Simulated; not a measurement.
# Y_Hf in HfO2 (P2_1/c), charge +1, part 2 of 2

How does the lattice of HfO2 (P2_1/c) respond to Y_Hf at charge +1, and which states lie at the filling edge? The model is a cell of 96 host atoms with 1 Hf taken out and 1 Y put in.

Plane-wave PAW DFT, r2SCAN; relaxation and single points of a defect supercell at fixed charge in a uniform background.

So far: Starting point; Relaxing the atoms, r2SCAN.

**3. Levels and charges at this geometry**

Level of this step: plane-wave PAW DFT, r2SCAN; single point of a charged defect supercell on the structure relaxed with r2SCAN; PAW set soft_1.

Defect states can disperse in a cell of this size, so the energy is taken again at a 2×2×2 shifted mesh, on the relaxed structure. This run also reports how far each state near the gap is spread.

The sampling is now a 2×2×2 shifted mesh.

Contents of qp1.point/input.yaml:

```yaml
crystal:
  checkpoint: "../qp1.relax.run"
  host: checkpoint
total_charge: 1
basis:
  ecutwfc: 500
  xc_grid: 2
hamiltonian:
  xc: r2scan
  pseudopotentials: { kind: paw, paw: { folder: soft_1 } }
kpoints:
  mp_grid: { grid: [2, 2, 2], shift: [0.5, 0.5, 0.5] }
scf:
  occupations: { method: fermi_dirac, width: 0.01 }
  max_iter: 80
output:
  forces: true
  eigenvalues: true
  charged_corrections:
    epsilon: [[5.04, 0.0, 0.14], [0.0, 5.06, 0.0], [0.14, 0.0, 4.74]]
    static_epsilon: [[21.35, 0.0, 1.58], [0.0, 19.46, 0.0], [1.58, 0.0, 15.71]]
    defect_position: [0.638089, 0.520914, 0.604131]
  eigenstates: { localisation: true }
  populations: true
  band_densities: [{ bands: [v1, v1] }, { bands: [c1, c1] }]
  write_density: true
  write_potential: true
  volumetric_format: npy
checkpoint:
  read: "../qp1.relax.run"
  write: "../qp1.point.run"
  compress: false
  write_wavefunctions: false
  write_every: 100000
```

Run with:

```sh
$ dft run input.yaml --threads 32 --pin off --max-ram 56524MiB --backend cuda --events-out ev --progress --plain --runs-dir out --max-vram 78GiB
```

Numbers of over 12 decimals in the logs are rounded to 6 here.

What it wrote:

```text
[...]
crystal.checkpoint: the structure is that of <dir>, a `relax` run, at its step 6: its result, under r2scan at a charge of 1 e; 96 atoms read, 0 with a starting moment; crystal.structure_sha256 for this input is
[...]
Crystal: 96 atoms, lattice volume = 1107.655 Å³
Basis set: ecut = 500 eV, 28081 PW (Γ), exchange–correlation on 150×160×160 points (8 copies of the dense FFT grid, shifted against one another)
Bands: 720, of which v1, the nominal top of the filled ones, is band 600 counted from 1 (599 counted from 0)
Symmetry: 1 space group operations
[...]
k-points: 4 of 8 (time reversal used)
[...]
Stability of the state it starts from, as read at its close in the unpolarized treatment: not read negative (Ritz values of 1 − χ₀K, real part plus size of imaginary part, from 1.0 to 1.3, by its mixing steps under no symmetry)
[...]
iter 1 solved again at ethr=1.27e-6 eV; its pass at ethr=3.10e-3 eV (dr2=1.52e-2 eV) is discarded
[...]
SCF iter   6: F=—  HF=-528204.454997 eV  |F-HF|=—  |Δ(HF+E_count)|=   1.85e-5  Δρ=7.31e-5  dr2=7.16e-5  dr2_τ=2.13e-6  ethr=2.50e-8  ⟨swp⟩=2.0  Hψ=5196  notcnv=0
[...]
SCF 1 converged in 14 iterations: F = -528204.461589 eV  dr2 = 7.98e-8
[...]
SCF converged after 14 iterations
[...]
--- Löwdin populations: 96 sites ---
  site symbol       q [e]
     0     Hf     24.4909
     1     Hf     24.4911
  [... 19 atoms left out ...]
    21      O      6.6424
  [... 30 atoms left out ...]
    52      O      6.6974
  [... 14 atoms left out ...]
    67      O      6.7000
  [... 15 atoms left out ...]
    83      O      6.6377
  [... 2 atoms left out ...]
    86     Hf     24.4791
    87      Y      9.8631
  [... 1 atom left out ...]
    89      O      6.7080
    90      O      6.7081
  [... 1 atom left out ...]
    92      O      6.6347
  [... 3 atoms left out ...]
  spilling = 0.002662 (of n_electrons = 1200.000000)
--- Band densities, each state counted as filled ---
  window                                       electrons  max residual (eV)  cut levels
  bands: [v1, v1]                               2.000000             4.3e-9           0
  bands: [c1, c1]                               2.000000             2.2e-8           0
```

Run time: 7.5 s. Hardware: 1 × NVIDIA GB200 with 32 threads of Arm Neoverse V2, shared host; peak memory 3.9 GiB.

The column dr2 measures how far the density is from self-consistency, as an energy; F and HF (Harris–Foulkes) agree once it is small.

Under r2SCAN at a 2×2×2 shifted mesh the largest force component on this structure is 0.03 eV/Å.

From eigenstates.tsv, first k-point; energies on the run's zero. The participation number counts the atoms that a state is spread over, of 96; bands count from 0.

| spin | band | energy (eV) | occupation | participation | largest share on | share |
| --- | --- | --- | --- | --- | --- | --- |
| both | 595 | 12.036 | 2.00 | 41.7 | O93 | 0.07 |
| both | 596 | 12.046 | 2.00 | 46.5 | O83 | 0.04 |
| both | 597 | 12.145 | 2.00 | 42.0 | O22 | 0.07 |
| both | 598 | 12.154 | 2.00 | 41.0 | O84 | 0.05 |
| both | 599 | 12.336 | 1.84 | 34.4 | O71 | 0.04 |
| both | 600 | 12.377 | 0.34 | 35.7 | O84 | 0.05 |
| both | 601 | 17.327 | 0.00 | 55.5 | Hf28 | 0.04 |
| both | 602 | 17.385 | 0.00 | 58.2 | Hf16 | 0.04 |
| both | 603 | 17.503 | 0.00 | 63.7 | Hf2 | 0.03 |
| both | 604 | 17.644 | 0.00 | 56.7 | Hf85 | 0.04 |
| both | 605 | 17.672 | 0.00 | 63.8 | Hf28 | 0.04 |

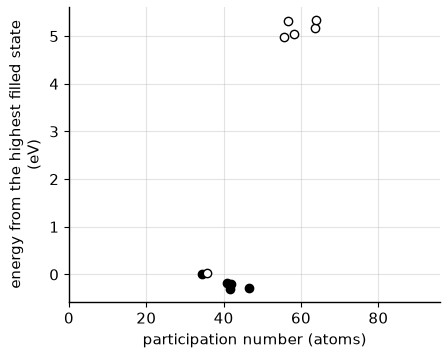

States next to the filling edge at the first k-point: energy against spread. Filled marks are occupied, open marks empty.

Valence electrons by atom (Löwdin), nearest atoms first, with the excess over far atoms of the same element, which can also hold differences between inequivalent host sites (the log counts sites from 0):

| atom | distance from the centre (Å) | electrons | excess |
| --- | --- | --- | --- |
| Y88 | 0.05 | 9.863 | - |
| O93 | 2.14 | 6.635 | -0.055 |
| O22 | 2.17 | 6.642 | -0.047 |
| O84 | 2.26 | 6.638 | -0.052 |
| O91 | 2.27 | 6.708 | 0.018 |
| O68 | 2.27 | 6.700 | 0.010 |
| O90 | 2.34 | 6.708 | 0.018 |
| O53 | 2.34 | 6.697 | 0.008 |

From the caveats of place-levels on the r2SCAN run of this state at a 2×2×2 shifted mesh, each cut to its opening words:

- charge +1: it parts from the run at its places by a charge that spreads by about 4.8 Å along one vector (1.8 Å or more is wide), by its potential at epsilon [[5.04, 0, [...]
- charge +1: its displacements don't fall off away from the defect: farther atoms stand 0.013 Å off the host's places

**4. Outcome**

```
charge                                                                 : +1
total moment                                                           : none, the run has no spin polarisation
energy over the lowest state of this charge, uncorrected               : 0.09 eV
energy gained in the first finished relaxation of this state as set up : 3.22 eV, from the randomly displaced start
largest displacement from the ideal sites                              : 0.14 Å
neighbours of Y88                                                      : O 2.16, O 2.18, O 2.23, O 2.29, O 2.29, O 2.31, O 2.34 Å
move of Y88 off its site                                               : 0.05 Å
states at the filling edge                                             : filled in part
```

**Reading.** At charge +1 the cell relaxes by 3.22 eV from its start (a figure that depends in part on that start) in its first finished relaxation; after the last one (r2SCAN) atoms stand up to 0.14 Å from the ideal sites. place-levels (r2SCAN) holds charge +1 at 2 μB (lowest) and 0 μB (0.09 eV over the lowest), and puts (+1/0) at -0.04 eV (with band filling) above the valence top, with a gap of 4.60 eV. Another run of this charge, with another spin or start, lies 0.09 eV lower under r2SCAN at a 2×2×2 shifted mesh, a margin that sampling or further relaxation can turn. The energy fell by 3.223 eV from the randomly displaced start; against the sites as typed, O68 ends farthest off, by 0.14 Å, once the mean shift is taken out. Under r2SCAN at a 2×2×2 shifted mesh, some levels at the filling edge are filled in part, under a smearing of 0.01 eV. What this leaves open: r2SCAN makes the gap too small and tends to spread out bound carriers; spin–orbit coupling, which can matter with heavy atoms, is left out.

[Logs are printed without paths, hosts, clocks, repeated set-up lines and the standing remarks that a program may print on its own settings, such as how far it seeks lower states.]

[Hosts, paths, dates, database ids (printed as entryN), source tags and the programs' standing remarks are cut or masked in the printed files.]

[A defect's name tells the site on which it was built; relaxed atoms can leave that site.]

[For some hosts the program warned that the k-mesh of the response run may be too coarse for force constants and the static dielectric constant; such warnings are not shown here.]
